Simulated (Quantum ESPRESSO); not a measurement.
# BaF2 (Frankdicksonite): zone-centre phonons

Which modes does BaF2 (Frankdicksonite) have at the zone centre?

Calculated with Quantum ESPRESSO 7.5; DFT LDA, scalar-relativistic, plane waves, PseudoDojo norm-conserving pseudopotentials.

### Step 1. Starting point

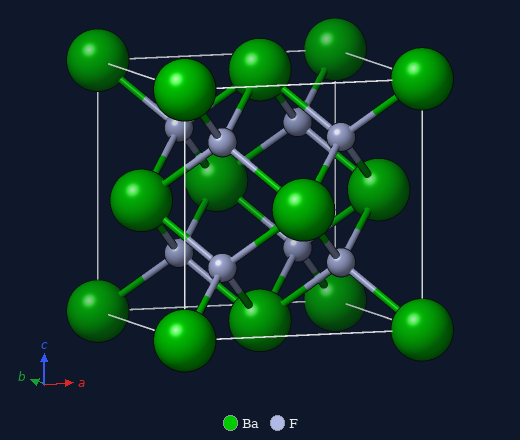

The cell as given, slightly off an axis (barium green, fluorine light blue). This picture shows the conventional cell, with its axes. Some periodic images of atoms are drawn too.

Coordinates:

```cif
data_structure
_symmetry_space_group_name_H-M 'P 1'
_symmetry_Int_Tables_number 1
_cell_length_a 4.3841
_cell_length_b 4.3841
_cell_length_c 4.3841
_cell_angle_alpha 60.000
_cell_angle_beta 60.000
_cell_angle_gamma 60.000
_cell_volume 59.58
loop_
_atom_site_label
_atom_site_type_symbol
_atom_site_fract_x
_atom_site_fract_y
_atom_site_fract_z
_atom_site_occupancy
Ba1 Ba 0.00000 0.00000 0.00000 1
F2 F 0.75000 0.75000 0.75000 1
F3 F 0.25000 0.25000 0.25000 1
```

### Step 2. A probe with smearing

Before anything dear is run, a loose run with smearing shows whether this is a metal and how far the cell is from rest.

File probe.in:

```
 &control
    calculation='scf',
    prefix='x',
    outdir='./tmp',
    pseudo_dir='./pseudo',
    tprnfor=.true.,
    tstress=.true.,
    verbosity='high',
 /
 &system
    ibrav=2,
    celldm(1)=11.71649095,
    nat=3,
    ntyp=2,
    ecutwfc=92.0,
    occupations='smearing',
    smearing='gaussian',
    degauss=0.01,
 /
 &electrons
    conv_thr=1.0d-07,
    mixing_beta=0.7,
    electron_maxstep=100,
 /
ATOMIC_SPECIES
 Ba    137.3270  Ba.upf
 F      18.9984  F.upf
ATOMIC_POSITIONS crystal
 Ba     0.000000000   0.000000000   0.000000000
 F      0.750000000   0.750000000   0.750000000
 F      0.250000000   0.250000000   0.250000000
K_POINTS automatic
 6 6 6 0 0 0
```

The run is started by

```console
OMP_NUM_THREADS=1 mpirun -n 4 pw.x -nk 4 -in probe.in > probe.out
```

The log of the run:

```text
[banners, grids, parts of the stress and lines that vanish by symmetry left out]
Program PWSCF v.7.5
     bravais-lattice index     =            2
     lattice parameter (alat)  =      11.7165  a.u.
[...]
kinetic-energy cutoff     =      92.0000  Ry
     charge density cutoff     =     368.0000  Ry
     scf convergence threshold =      1.0E-07
[...]
Exchange-correlation= SLA  PW   NOGX NOGC
                           (   1   4   0   0   0   0   0)
[...]
48 Sym. Ops., with inversion, found
[...]
(     0          1          0      )
                  (     0          0          1      )
[...]
(  0.0000000  1.0000000  0.0000000 )
                  (  0.0000000  0.0000000  1.0000000 )
[...]
(     1          0         -1      )
                  (     0          0         -1      )
[...]
(     0          1         -1      )
                  (     0          1          0      )
[...]
( -1.0000000  0.0000000  0.0000000 )
                  (  0.0000000  1.0000000  0.0000000 )
[...]
number of k points=    16  Gaussian smearing, width (Ry)=  0.0100
[...]
End of self-consistent calculation
[...]
the Fermi energy is     6.7381 ev
!    total energy              =    -155.16444757 Ry
[...]
convergence has been achieved in   8 iterations
[...]
atom    1 type  1   force =    -0.00000000   -0.00000000   -0.00000000
     atom    2 type  2   force =     0.00000000    0.00000000    0.00000000
     atom    3 type  2   force =     0.00000000    0.00000000    0.00000000
[...]
Total force =     0.000000     Total SCF correction =     0.000000
[...]
total   stress  (Ry/bohr**3)                   (kbar)     P=      -41.49
[...]
XML data file, charge density, pseudopotentials, collected wavefunctions

   JOB DONE.
```

Wall time 8.9 s (4 MPI ranks of Arm Neoverse V1, shared host).

Read from the output:

```yaml
volume_per_atom: 19.86 Å³
pressure: -4.149 GPa
gap_on_the_k_mesh: 6.451 eV
```

A gap of 6.5 eV opens on this mesh, so the crystal is taken as an insulator; the start stands at -4.1 GPa.

### Step 3. Relaxation

The relaxation runs at a cutoff a fifth above that of the response, since stress converges more slowly with the basis than frequencies do. Forces and stress are brought to rest with tight thresholds.

File relax.in:

```
 &control
    calculation='vc-relax',
    prefix='x',
    outdir='./tmp',
    pseudo_dir='./pseudo',
    tprnfor=.true.,
    tstress=.true.,
    forc_conv_thr=2.0d-05,
    etot_conv_thr=1.0d-07,
    nstep=40,
 /
 &system
    ibrav=2,
    celldm(1)=11.71649095,
    nat=3,
    ntyp=2,
    ecutwfc=110,
    occupations='fixed',
    nbnd=14,
 /
 &electrons
    conv_thr=1.0d-11,
    mixing_beta=0.7,
    electron_maxstep=100,
 /
 &ions
 /
 &cell
    press_conv_thr=0.2,
 /
ATOMIC_SPECIES
 Ba    137.3270  Ba.upf
 F      18.9984  F.upf
ATOMIC_POSITIONS crystal
 Ba     0.000000000   0.000000000   0.000000000
 F      0.750000000   0.750000000   0.750000000
 F      0.250000000   0.250000000   0.250000000
K_POINTS automatic
 6 6 6 0 0 0
```

The run is started by

```console
OMP_NUM_THREADS=1 mpirun -n 4 pw.x -nk 4 -in relax.in > relax.out
```

The log of the run:

```text
[banners, grids, parts of the stress and lines that vanish by symmetry left out]
[banner, memory and clock lines left out]
Program PWSCF v.7.5

[...]
kinetic-energy cutoff     =     110.0000  Ry
     charge density cutoff     =     440.0000  Ry
     scf convergence threshold =      1.0E-11
[...]
energy convergence thresh.=      1.0E-07
     force convergence thresh. =      2.0E-05
     press convergence thresh. =      2.0E-01
     Exchange-correlation= SLA  PW   NOGX NOGC
                           (   1   4   0   0   0   0   0)
[...]
48 Sym. Ops., with inversion, found
[...]
number of k points=    16
[...]
End of self-consistent calculation
[...]
highest occupied, lowest unoccupied level (ev):     2.7697    9.2207
!    total energy              =    -155.16449069 Ry
[...]
convergence has been achieved in  12 iterations
[...]
atom    1 type  1   force =     0.00000000    0.00000000    0.00000000
     atom    2 type  2   force =     0.00000000    0.00000000   -0.00000000
     atom    3 type  2   force =     0.00000000    0.00000000    0.00000000
     Total force =     0.000000     Total SCF correction =     0.000000
[...]
total   stress  (Ry/bohr**3)                   (kbar)     P=      -41.46
[...]
number of bfgs steps    =   0
[...]
CELL_PARAMETERS (alat= 11.71649095)
[...]
ATOMIC_POSITIONS (crystal)
Ba               0.0000000000        0.0000000000        0.0000000000
F                0.7500000000        0.7500000000        0.7500000000
F                0.2500000000        0.2500000000        0.2500000000
[...]
New effective cutoffs (rho, wfc):  445.69  111.55
[...]
End of self-consistent calculation
[...]
highest occupied, lowest unoccupied level (ev):     2.9675    9.5107
!    total energy              =    -155.16655196 Ry
[...]
convergence has been achieved in   8 iterations
[...]
atom    1 type  1   force =     0.00000000    0.00000000    0.00000000
     atom    2 type  2   force =     0.00000000    0.00000000    0.00000000
     atom    3 type  2   force =    -0.00000000   -0.00000000    0.00000000
     Total force =     0.000000     Total SCF correction =     0.000000
[...]
total   stress  (Ry/bohr**3)                   (kbar)     P=      -30.14
[...]
number of bfgs steps    =   1
[...]
CELL_PARAMETERS (alat= 11.71649095)
[...]
ATOMIC_POSITIONS (crystal)
Ba               0.0000000000        0.0000000000        0.0000000000
[...]
New effective cutoffs (rho, wfc):  455.33  113.96
[...]
End of self-consistent calculation
[...]
highest occupied, lowest unoccupied level (ev):     3.2788    9.9619
!    total energy              =    -155.16829626 Ry
[...]
convergence has been achieved in   9 iterations
[...]
atom    1 type  1   force =     0.00000000   -0.00000000   -0.00000000
     atom    2 type  2   force =    -0.00000000    0.00000000   -0.00000000
     atom    3 type  2   force =     0.00000000    0.00000000    0.00000000
     Total force =     0.000000     Total SCF correction =     0.000000
[...]
total   stress  (Ry/bohr**3)                   (kbar)     P=      -10.49
[...]
number of bfgs steps    =   2
[...]
CELL_PARAMETERS (alat= 11.71649095)
[...]
ATOMIC_POSITIONS (crystal)
[...]
New effective cutoffs (rho, wfc):  460.44  115.24
[...]
End of self-consistent calculation
[...]
highest occupied, lowest unoccupied level (ev):     3.4469   10.2030
!    total energy              =    -155.16850356 Ry
[...]
convergence has been achieved in   9 iterations
[...]
atom    1 type  1   force =     0.00000000   -0.00000000    0.00000000
     atom    2 type  2   force =     0.00000000    0.00000000   -0.00000000
     atom    3 type  2   force =    -0.00000000   -0.00000000    0.00000000
     Total force =     0.000000     Total SCF correction =     0.000000
[...]
total   stress  (Ry/bohr**3)                   (kbar)     P=        1.04
[...]
number of bfgs steps    =   3
[...]
CELL_PARAMETERS (alat= 11.71649095)
[...]
ATOMIC_POSITIONS (crystal)
[...]
New effective cutoffs (rho, wfc):  459.98  115.13
[...]
End of self-consistent calculation
[...]
highest occupied, lowest unoccupied level (ev):     3.4317   10.1812
!    total energy              =    -155.16850550 Ry
[...]
convergence has been achieved in   6 iterations
[...]
atom    1 type  1   force =     0.00000000    0.00000000    0.00000000
     atom    2 type  2   force =     0.00000000    0.00000000   -0.00000000
     atom    3 type  2   force =     0.00000000    0.00000000    0.00000000
     Total force =     0.000000     Total SCF correction =     0.000000
[...]
total   stress  (Ry/bohr**3)                   (kbar)     P=       -0.03
[...]
number of bfgs steps    =   4
[...]
small trust_radius: resetting bfgs history
[...]
CELL_PARAMETERS (alat= 11.71649095)
[...]
ATOMIC_POSITIONS (crystal)
[...]
New effective cutoffs (rho, wfc):  459.98  115.13
[...]
End of self-consistent calculation
[...]
highest occupied, lowest unoccupied level (ev):     3.4318   10.1814
!    total energy              =    -155.16850550 Ry
[...]
convergence has been achieved in   3 iterations
[...]
atom    1 type  1   force =     0.00000000    0.00000000    0.00000000
     atom    2 type  2   force =     0.00000000    0.00000000    0.00000000
     atom    3 type  2   force =     0.00000000    0.00000000    0.00000000
     Total force =     0.000000     Total SCF correction =     0.000000
[...]
total   stress  (Ry/bohr**3)                   (kbar)     P=       -0.02
[...]
bfgs converged in   6 scf cycles and   5 bfgs steps
[...]
End of BFGS Geometry Optimization
     Final enthalpy           =    -155.1685054994 Ry
     File ./tmp/x.bfgs deleted, as requested
[...]
CELL_PARAMETERS (alat= 11.71649095)
[...]
ATOMIC_POSITIONS (crystal)
[...]
F                0.7500000000        0.7500000000        0.7500000000
F                0.2500000000        0.2500000000        0.2500000000
[...]
Final scf calculation at the relaxed structure.
[...]
kinetic-energy cutoff     =     110.0000  Ry
     charge density cutoff     =     440.0000  Ry
     scf convergence threshold =      1.0E-13
[...]
press convergence thresh. =      2.0E-01
     Exchange-correlation= SLA  PW   NOGX NOGC
                           (   1   4   0   0   0   0   0)
[...]
48 Sym. Ops., with inversion, found
[...]
number of k points=    16
[...]
End of self-consistent calculation
[...]
highest occupied, lowest unoccupied level (ev):     3.4318   10.1814
!    total energy              =    -155.16850469 Ry
[...]
convergence has been achieved in  12 iterations
[...]
atom    1 type  1   force =     0.00000000    0.00000000    0.00000000
     atom    2 type  2   force =    -0.00000000   -0.00000000    0.00000000
     atom    3 type  2   force =     0.00000000    0.00000000    0.00000000
     Total force =     0.000000     Total SCF correction =     0.000000
[...]
total   stress  (Ry/bohr**3)                   (kbar)     P=       -0.01
[...]
XML data file, charge density, pseudopotentials, collected wavefunctions
```

Elapsed: 61 s, on 4 MPI ranks.

Relaxation path:

```
step  energy less that of the first step (eV)  largest force (eV/Å)  pressure (GPa)  volume (Å³)
   1                                   0.0000                0.0000           -4.15        59.58
   2                                  -0.0280                0.0000           -3.01        58.33
   3                                  -0.0518                0.0000           -1.05        56.49
   4                                  -0.0546                0.0000            0.10        55.55
   5                                  -0.0546                0.0000            0.00        55.64
   6                                  -0.0546                0.0000            0.00        55.64
   7                                  -0.0546                0.0000            0.00        55.64
```

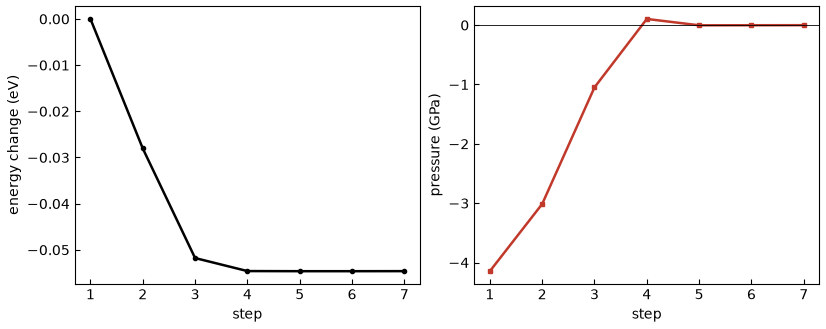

Energy and pressure along the relaxation.

```
conventional cell, symmetrised  before  after  change
                         a (Å)   6.200  6.060  -2.3 %
                         b (Å)   6.200  6.060  -2.3 %
                         c (Å)   6.200  6.060  -2.3 %
              volume (Å³/atom)   19.86  18.55  -6.6 %
```

Final coordinates:

```
Ba F
1.0
    -3.02999    0.00000    3.02999
     0.00000    3.02999    3.02999
    -3.02999    3.02999    0.00000
Ba F
1 2
Cartesian
  0.0000 0.0000 0.0000
  -4.5450 4.5450 4.5450
  -1.5150 1.5150 1.5150
```

The last row of the table of steps is pw.x's closing run on a basis chosen anew for the final cell, so its energy can jump.

This step gave:

```yaml
volume_per_atom: 18.55 Å³
pressure: -0.001 GPa
gap_on_the_k_mesh: 6.750 eV
```

The volume changes by -6.6 % from the cell with which this run began.

### Step 4. Ground state

The response is built on this ground state, so it is converged far tighter than an energy would need. With a gap, occupations are fixed, which also allows the response to an electric field.

File scf.in:

```
 &control
    calculation='scf',
    prefix='x',
    outdir='./tmp',
    pseudo_dir='./pseudo',
    tprnfor=.true.,
    tstress=.true.,
 /
 &system
    ibrav=2,
    celldm(1)=11.45172089,
    nat=3,
    ntyp=2,
    ecutwfc=92.0,
    occupations='fixed',
    nbnd=14,
 /
 &electrons
    conv_thr=1.0d-12,
    mixing_beta=0.7,
    electron_maxstep=100,
 /
ATOMIC_SPECIES
 Ba    137.3270  Ba.upf
 F      18.9984  F.upf
ATOMIC_POSITIONS crystal
 Ba     0.000000000   0.000000000   0.000000000
 F      0.750000000   0.750000000   0.750000000
 F      0.250000000   0.250000000   0.250000000
K_POINTS automatic
 8 8 8 0 0 0
```

The run is started by

```console
OMP_NUM_THREADS=1 mpirun -n 4 pw.x -nk 4 -in scf.in > scf.out
```

The log of the run:

```text
[banners, grids, parts of the stress and lines that vanish by symmetry left out]
[banner, memory and clock lines left out]
Program PWSCF v.7.5

[...]
kinetic-energy cutoff     =      92.0000  Ry
     charge density cutoff     =     368.0000  Ry
     scf convergence threshold =      1.0E-12
[...]
Exchange-correlation= SLA  PW   NOGX NOGC
                           (   1   4   0   0   0   0   0)
[...]
48 Sym. Ops., with inversion, found
[...]
number of k points=    29
[...]
End of self-consistent calculation
[...]
highest occupied, lowest unoccupied level (ev):     3.4694   10.1814
!    total energy              =    -155.16846152 Ry
[...]
convergence has been achieved in  13 iterations
[...]
atom    1 type  1   force =     0.00000000    0.00000000    0.00000000
     atom    2 type  2   force =     0.00000000    0.00000000   -0.00000000
     atom    3 type  2   force =    -0.00000000   -0.00000000    0.00000000
     Total force =     0.000000     Total SCF correction =     0.000000
[...]
total   stress  (Ry/bohr**3)                   (kbar)     P=       -0.08
[...]
XML data file, charge density, pseudopotentials, collected wavefunctions
```

Elapsed: 16 s, on 4 MPI ranks.

This step gave:

```yaml
pressure: -0.008 GPa
gap_on_the_k_mesh: 6.712 eV
```

The cell stands at -0.008 GPa, close enough for phonons.

(Part 1 of 4 ends here.)

[Host names and launcher messages were left out of these logs when they were recorded.]

[Logs are printed without paths, hosts, clocks, repeated set-up lines and the standing remarks that a program may print on its own settings, such as how far it seeks lower states.]

[Hosts, paths, dates, database ids (printed as entryN), source tags and the programs' standing remarks are cut or masked in the printed files.]
